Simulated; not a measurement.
# Where Co_Al puts its levels in the gap of AlN (F-43m), part 2 of 2

Aim: at which Fermi levels does Co_Al in AlN (F-43m) change its charge? The model is a cell of 54 host atoms with 1 Al taken out and 1 Co put in.

Place-levels on r2SCAN runs: charge-transition levels and formation energies with image-charge correction and potential alignment at the atomic sites; PAW set soft_1.

So far: The structure; Charge states.

**3. place-levels, r2SCAN**

A charged cell interacts with its images and the background, and its potential has another zero than the host's. place-levels removes the first by a point-charge model, screened by the static dielectric constant since the ions have relaxed around the charge, and the second by comparing potentials at atoms far from the defect.

The host is a run of the defect-free crystal in the same cutoffs, grids and k-points, so that basis and sampling errors cancel in part in the differences. The host is run in a cell of 2 atoms on a matching mesh. Its band edges are searched through the zone by a band path, so the gap is smaller than, or equal to, that on the mesh. Chemical potentials are energies per atom of Al (fcc) and Co (hcp), run with the same functional and cutoff.

File levels.point.yaml:

```yaml
host:
  run: host.point.run
states: [qm2.point.run, qm2_M2.point.run, qm1_M1.point.run, qm1_M3.point.run, q0.point.run, q0_M4.point.run, q0_M2.point.run, qp1_M1.point.run, qp1_M5.point.run, qp1_M3.point.run]
geometry_from:
  qm2.point.run: qm2.relax_smeared.run
  qm2_M2.point.run: qm2_M2.relax.run
  qm1_M1.point.run: qm1_M1.relax.run
  qm1_M3.point.run: qm1_M3.relax.run
  q0.point.run: q0.relax.run
  q0_M4.point.run: q0_M4.relax.run
  q0_M2.point.run: q0_M2.relax.run
  qp1_M1.point.run: qp1_M1.relax.run
  qp1_M5.point.run: qp1_M5.relax.run
  qp1_M3.point.run: qp1_M3.relax.run
  host.point.run: host.relax.run
chemical_potentials:
  Al:
    energy: -540.418346
    dataset: <sha256 of the dataset>
  Co:
    energy: -5131.524454
    dataset: <sha256 of the dataset>
epsilon: 4.64
static_epsilon: 8.51
vertical:
  - { from: qm2.point.run, to: qm2.point_neutral.run }
  - { from: qm2_M2.point.run, to: qm2_M2.point_neutral.run }
  - { from: qm1_M1.point.run, to: qm1_M1.point_neutral.run }
  - { from: qm1_M3.point.run, to: qm1_M3.point_neutral.run }
  - { from: qp1_M1.point.run, to: qp1_M1.point_neutral.run }
  - { from: qp1_M5.point.run, to: qp1_M5.point_neutral.run }
  - { from: qp1_M3.point.run, to: qp1_M3.point_neutral.run }
```

On the command line:

```console
> dft place-levels levels.point.yaml -- --threads 4 --pin off --max-ram 7536MiB
```

The log of the run:

```text
[... repeated set-up lines and file paths are left out, and long positions are rounded to six places ...]
(+1/0) 0.744 eV above the valence edge, 3.174 eV under the conduction edge
(0/-1) 2.084 eV above the valence edge, 1.835 eV under the conduction edge
(-1/-2) 4.210 eV above the valence edge (+4.713 eV without the band-filling correction), in the conduction band
formation energy of charge +1: +3.905 eV with the Fermi level at the valence edge
formation energy of charge 0: +4.649 eV with the Fermi level at the valence edge
formation energy of charge -1: +6.732 eV with the Fermi level at the valence edge
formation energy of charge -2: +10.942 eV with the Fermi level at the valence edge
vertical -2 to 0: no energy, since no alignment is typed
  the change from vertical[0].from (qm2.point.run) to vertical[0].to (qm2.point_neutral.run): by its potential at epsilon 4.64 it stands at 0.351 0.774 0.685, with an rms radius of about 2.0 Å (1.0 1.3 1.0 Å across the planes of the cell's vectors); [...]
vertical -2 to 0: no energy, since no alignment is typed
  the change from vertical[1].from (qm2_M2.point.run) to vertical[1].to (qm2_M2.point_neutral.run): by its potential at epsilon 4.64 it stands at 0.374 0.707 0.706, with an rms radius of about 1.9 Å (1.1 1.1 1.1 Å across the planes of the cell's vectors); [...]
vertical -1 to 0: no energy, since no alignment is typed
  the change from vertical[2].from (qm1_M1.point.run) to vertical[2].to (qm1_M1.point_neutral.run): by its potential at epsilon 4.64 it stands at 0.382 0.714 0.716, with an rms radius of about 1.8 Å (1.1 1.1 1.1 Å across the planes of the cell's vectors); [...]
vertical -1 to 0: no energy, since no alignment is typed
  the change from vertical[3].from (qm1_M3.point.run) to vertical[3].to (qm1_M3.point_neutral.run): by its potential at epsilon 4.64 it stands at 0.393 0.726 0.726, with an rms radius of about 1.8 Å (1.0 1.0 1.0 Å across the planes of the cell's vectors); [...]
vertical +1 to 0: no energy, since no alignment is typed
  the change from vertical[4].from (qp1_M1.point.run) to vertical[4].to (qp1_M1.point_neutral.run): by its potential at epsilon 4.64 it stands at 0.370 0.704 0.703, with an rms radius of about 1.8 Å (1.0 1.0 1.0 Å across the planes of the cell's vectors); [...]
vertical +1 to 0: no energy, since no alignment is typed
  the change from vertical[5].from (qp1_M5.point.run) to vertical[5].to (qp1_M5.point_neutral.run): by its potential at epsilon 4.64 it stands at 0.354 0.688 0.689, with an rms radius of about 1.3 Å (0.7 0.7 0.7 Å across the planes of the cell's vectors); [...]
vertical +1 to 0: no energy, since no alignment is typed
  the change from vertical[6].from (qp1_M3.point.run) to vertical[6].to (qp1_M3.point_neutral.run): by its potential at epsilon 4.64 it stands at 0.359 0.702 0.701, with an rms radius of about 1.8 Å (1.1 1.0 1.0 Å across the planes of the cell's vectors); [...]
  edges by r2scan, gap 3.918 eV; the host is sampled to repeats of 18.54 Å
  the defect's cells are sampled to repeats of 18.54 Å, like sampling
  charge +1: -29661.7364 eV with its correction of +0.421 eV, at epsilon 8.51, aligned at sites: +0.1246 eV, mean over 19 atomic sites at or beyond 4.63 Å from the host's site at [0.3332, 0.6666, 0.6666] by the defect at [0.3333, 0.6667, 0.6667], with [...]
  charge 0: +0.000 eV for its dipole among its images, +0.000 omitted
  charge -1: -29645.5072 eV with its correction of +0.130 eV, at epsilon 8.51, aligned at sites: +0.1658 eV, mean over 19 atomic sites at or beyond 4.63 Å from the host's site at [0.3332, 0.6666, 0.6666] by the defect at [0.3333, 0.6667, 0.6667], with [...]
  charge -2: -29634.0940 eV with its correction of +0.795 eV, at epsilon 8.51, aligned at sites: +0.1944 eV, mean over 19 atomic sites at or beyond 4.63 Å from the host's site at [0.3332, 0.6666, 0.6666] by the defect at [0.3333, 0.6667, 0.6667], with [...]
  charge +1: states[7] (qp1_M1.point.run) stands 0.275 eV higher, with a moment of 1.00 μB against 5.00
  charge +1: states[9] (qp1_M3.point.run) stands 0.357 eV higher, with a moment of 3.00 μB against 5.00
  charge 0: states[6] (q0_M2.point.run) stands 0.451 eV higher, with a moment of 2.00 μB against 4.00
  charge 0: states[4] (q0.point.run) stands 1.550 eV higher, with a moment of 0.00 μB against 4.00
  charge -1: states[2] (qm1_M1.point.run) stands 0.826 eV higher, with a moment of 1.00 μB against 3.00
  charge -2: states[0] (qm2.point.run) stands 1.458 eV higher, with a moment of 0.00 μB against 2.00
  of states[8] (qp1_M5.point.run): its alignment with the host at atomic sites is doubtful: the mean over the far sites moves by -0.0979 eV from their farther parts to their nearer, more than 0.05 eV. [...]
  of states[5] (q0_M4.point.run): stability_check_not_made
  of states[3] (qm1_M3.point.run): its alignment with the host at atomic sites is doubtful: the mean over the far sites moves by +0.1713 eV from their farther parts to their nearer, more than 0.05 eV. [...]
  of states[1] (qm2_M2.point.run): it parts from the run that its charge is read beside by 2 carriers, of which the mean alone is read, by its potential at epsilon 4.64, taken for that of held ions (one typed too small widens it): that is narrow, but one of [...]
  of states[7] (qp1_M1.point.run): its alignment with the host at atomic sites is doubtful: the mean over the far sites moves by -0.1444 eV from their farther parts to their nearer, more than 0.05 eV. [...]
  of states[9] (qp1_M3.point.run): its alignment with the host at atomic sites is doubtful: the mean over the far sites moves by -0.1434 eV from their farther parts to their nearer, more than 0.05 eV. [...]
  of states[6] (q0_M2.point.run): stability_check_not_made
  of states[2] (qm1_M1.point.run): its alignment with the host at atomic sites is doubtful: the mean over the far sites moves by +0.1624 eV from their farther parts to their nearer, more than 0.05 eV. [...]
  of states[0] (qm2.point.run): it parts from the run at its places by a charge that spreads by about 1.3 Å along one vector (1.3 Å or more is wide), by its potential at epsilon 4.64, taken for that of held ions (one typed too small widens it), where the cell [...]
  of vertical[0].from (qm2.point.run): it parts from the run at its places by a charge that spreads by about 1.3 Å along one vector (1.3 Å or more is wide), by its potential at epsilon 4.64, taken for that of held ions (one typed too small widens it), where [...]
  vertical[0].to (qm2.point_neutral.run): levels filled in part (TS 0.007 eV): its energy is of no whole electron's
  of vertical[1].from (qm2_M2.point.run): stability_check_not_made; [...]
  vertical[1].to (qm2_M2.point_neutral.run): levels filled in part (TS 0.001 eV): its energy is of no whole electron's
  of vertical[2].from (qm1_M1.point.run): stability_check_not_made
  vertical[2].to (qm1_M1.point_neutral.run): levels filled in part (TS 0.008 eV): its energy is of no whole electron's
  of vertical[3].from (qm1_M3.point.run): stability_check_not_made
  vertical[3].to (qm1_M3.point_neutral.run): levels filled in part (TS 0.008 eV): its energy is of no whole electron's
  of vertical[4].from (qp1_M1.point.run): its sublattices stand up to 0.0031 Å off the host's, which by the two runs' forces adds about +0.01 eV to its energy against the host's, and moves the band edges: relax the crystal first, and build the cells on it; [...]
  vertical[4].to (qp1_M1.point_neutral.run): levels filled in part (TS 0.009 eV): its energy is of no whole electron's
  of vertical[5].from (qp1_M5.point.run): stability_check_not_made
  vertical[5].to (qp1_M5.point_neutral.run): levels filled in part (TS 0.010 eV): its energy is of no whole electron's
  of vertical[6].from (qp1_M3.point.run): its moments are held at its close (magnetization.spin_locking), by a field of 0.012 eV a Bohr magneton, and its energy and levels are of the state that this holds: a run that lets them go can end lower; [...]
  vertical[6].to (qp1_M3.point_neutral.run): levels filled in part (TS 0.010 eV): its energy is of no whole electron's
```

It took 1.2 s on 4 threads of Arm Neoverse V1, shared host.

Levels between the charges placed, in eV above the valence top:

```
        gap (eV)  (+1/0)  (0/−1)  (−1/−2)
r2SCAN      3.92    0.74    2.08     4.21
```

Corrections by state:

```
charge  moment (μB)  image terms and alignment (eV)  band filling (eV)  ε used  over the lowest of its charge, as the program ranks them, band filling apart (eV)
    +1          5.0                           0.421                  -    8.51                                                                              0.000
     0          4.0                           0.000                  -       -                                                                              0.000
    −1          3.0                           0.130                  -    8.51                                                                              0.000
    −2          2.0                           0.795             -0.503    8.51                                                                              0.000
    +1          1.0                           0.402                  -    8.51                                                                              0.275
    +1          3.0                           0.395                  -    8.51                                                                              0.357
     0          2.0                           0.000                  -       -                                                                              0.451
     0          0.0                           0.000                  -       -                                                                              1.550
    −1          1.0                           0.133                  -    8.51                                                                              0.826
    −2          0.0                           0.787                  -    8.51                                                                              1.458
```

The charged structures listed were also run neutral, and place-levels reads from each pair, by the potential or the spins, how wide the charge is by which they differ; that can be the carrier of either run.

```
charge  rms radius (Å)  spread where it is widest against the cell (Å)  wide from (Å)  reading
    +1             1.3                                            0.73           1.31   narrow
    −1             1.8                                            1.05           1.31   narrow
    −2             1.9                                            1.10           1.31   narrow
```

The neutral runs of these pairs need not share the spin of the lowest neutral state, and very wide values only mean spread over the cell.

From the program's caveats on the states, each cut to its opening words:

- charge +1 (5 μB): its alignment with the host at atomic sites is doubtful: the mean over the far sites moves by -0.0979 eV from their farther parts to their nearer, more than [...]
- charge +1 (5 μB), 0 (4 μB), −1 (3 μB), −2 (2 μB), +1 (1 μB), +1 (3 μB), 0 (2 μB), −1 (1 μB): flagged: stability check not made
- charge −1 (3 μB): its alignment with the host at atomic sites is doubtful: the mean over the far sites moves by +0.1713 eV from their farther parts to their nearer, more than [...]
- charge −2 (2 μB): it parts from the run that its charge is read beside by 2 carriers, of which the mean alone is read, by its potential at epsilon 4.64, taken for that of held [...]
- charge −2 (2 μB): a band-filling correction moves a carrier to the host's band edge, which changes its energy by -0.503 eV
- charge −2 (2 μB): its alignment with the host at atomic sites is doubtful: the mean over the far sites moves by +0.2909 eV from their farther parts to their nearer, more than [...]
- charge +1 (1 μB): its alignment with the host at atomic sites is doubtful: the mean over the far sites moves by -0.1444 eV from their farther parts to their nearer, more than [...]
- charge +1 (1 μB): its sublattices stand up to 0.0031 Å off the host's, which by the two runs' forces adds about +0.01 eV to its energy against the host's, and moves the band [...]
- charge +1 (3 μB): its alignment with the host at atomic sites is doubtful: the mean over the far sites moves by -0.1434 eV from their farther parts to their nearer, more than [...]
- charge +1 (3 μB): its moments are held at its close (magnetization.spin_locking), by a field of 0.012 eV a Bohr magneton, and its energy and levels are of the state that this [...]
- charge −1 (1 μB): its alignment with the host at atomic sites is doubtful: the mean over the far sites moves by +0.1624 eV from their farther parts to their nearer, more than [...]
- charge −2: it parts from the run at its places by a charge that spreads by about 1.3 Å along one vector (1.3 Å or more is wide), by its potential at epsilon 4.64, taken [...]
- charge −2: its alignment with the host at atomic sites is doubtful: the mean over the far sites moves by +0.2614 eV from their farther parts to their nearer, more than [...]

The host's formation energy from the elements is -1.603 eV per atom; it sets how far the chemical potentials can move.

Limit set by the element alone; other compounds of these elements are not counted. Chemical potentials from the elements' reference states: Al 0.00 eV, N -3.21 eV, Co 0.00 eV. Formation energy by charge state (Al-rich; gap 3.92 eV):

```
charge  at valence top (eV)  at conduction bottom (eV)  correction included (eV)
    +1                 3.90                       7.82                      0.42
     0                 4.65                       4.65                      0.00
    −1                 6.73                       2.81                      0.13
    −2                10.94                       3.11                      0.29
```

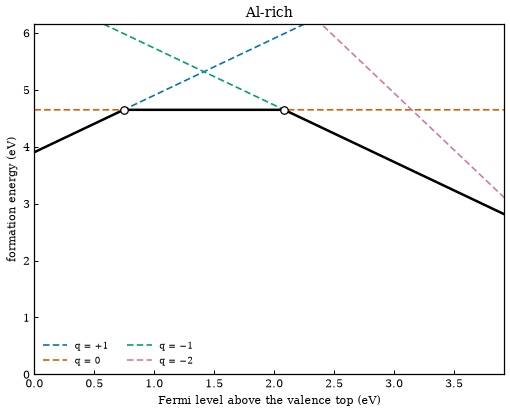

Formation energy against Fermi level; the thick line follows the lowest charge state and circles mark the transition levels.

Limit set by the element alone; other compounds of these elements are not counted. Chemical potentials from the elements' reference states: N 0.00 eV, Al -3.21 eV, Co 0.00 eV. Formation energy by charge state (N-rich; gap 3.92 eV):

```
charge  at valence top (eV)  at conduction bottom (eV)  correction included (eV)
    +1                 0.70                       4.62                      0.42
     0                 1.44                       1.44                      0.00
    −1                 3.53                      -0.39                      0.13
    −2                 7.74                      -0.10                      0.29
```

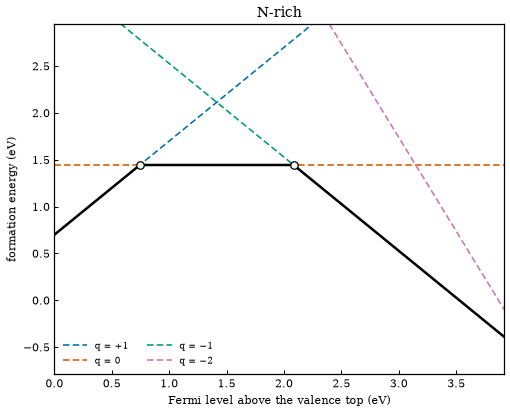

Formation energy against Fermi level; the thick line follows the lowest charge state and circles mark the transition levels.

The charge transition levels (eV, zero at the valence-band top of the host):

```
       conduction bottom  valence top
Co_Al               3.92         0.00
```

```
         level  energy (eV)
Co_Al   (+1/0)         0.74
Co_Al   (0/−1)         2.08
Co_Al  (−1/−2)         4.21
```

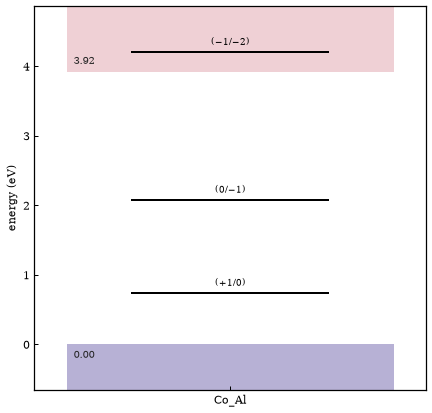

Charge transition levels. Shaded: valence and conduction bands.

**4. What came out**

| Quantity | Value |
| --- | --- |
| gap of the host | 3.92 eV (r2SCAN) |
| level (plus 1/0) | 0.74 eV above the valence top |
| level (0/minus 1) | 2.08 eV above the valence top |
| level (minus 1/minus 2) | 4.21 eV above the valence top, past the conduction bottom (4.71 eV above the valence top without the band-filling term) |
| lowest of the charges placed, just above the valence top (0.02 eV) | +1 |
| lowest of the charges placed, just below the conduction bottom (0.02 eV) | −1 |
| lowest formation energy at mid-gap of the charges run, Al-rich | 4.65 eV |
| lowest formation energy at mid-gap of the charges run, N-rich | 1.44 eV |

**Reading.** Of the charges placed (−2, −1, 0 and +1), the lowest changes at 0.74 eV (+1/0) and 2.08 eV (0/−1) above the valence top, in a gap of 3.92 eV. Charges above +1 were not placed, so these runs say nothing of levels that involve them. States placed: +1 at 5 μB, 1 μB and 3 μB; 0 at 4 μB, 2 μB and 0 μB; −1 at 3 μB and 1 μB; −2 at 2 μB and 0 μB. Other spin states or structures, where not listed, weren't placed. The program finds carriers beyond a band edge of the host and adds a band-filling term at charge −2 (-0.50 eV); steps to such a charge show no bound level, and a defect level inside a band would be read the same way. Co is taken at its element; compounds, which aren't counted here, bound the chemical potentials and would shift these formation energies. The program doubts the alignment of potentials for at least one state, a sign that the cell is small. What this leaves open: r2SCAN makes the gap too small and tends to spread out bound carriers; where a gas molecule sets a chemical potential or the host's formation energy, its binding is uncorrected; force components of up to 0.24 eV/Å remain in a run at the final settings.

[Logs are printed without paths, hosts, clocks, repeated set-up lines and the standing remarks that a program may print on its own settings, such as how far it seeks lower states.]

[Hosts, paths, dates, database ids (printed as entryN), source tags and the programs' standing remarks are cut or masked in the printed files.]

[Where a table of states has a column of steps, it counts the stored structures, which are thinned; the runs took as many ionic steps or more.]

[A defect's name tells the site on which it was built; relaxed atoms can leave that site.]

[For some hosts the program warned that the k-mesh of the response run may be too coarse for force constants and the static dielectric constant; such warnings are not shown here.]
